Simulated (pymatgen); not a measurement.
# V₃Pt with part of its V replaced by Nb

V₃Pt in the cubic space group Pm3̄n, with a = 4.808 Å. Kinematic patterns for neutrons of 1.909 Å, with 50 % of the V atoms replaced at random by Nb. Each pattern is scaled to its strongest line.

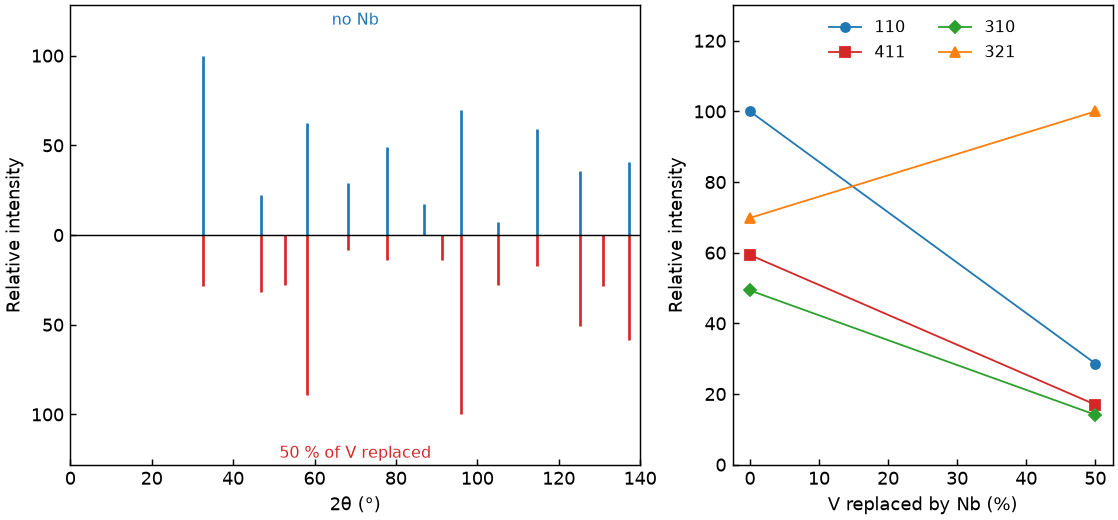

(110) at 32.61° changes most, from 100 % of the strongest line to 29 %. The cell was kept fixed, so the lines stay where they are; in a real solid solution the lattice constants would change too and shift them.

Values given without a source come from calculations.

Wall times of the underlying runs (pymatgen, neutron powder pattern, V3Pt): 2 runs, 1.9 to 2 s each, on 1 thread of Arm Neoverse N1, shared host.
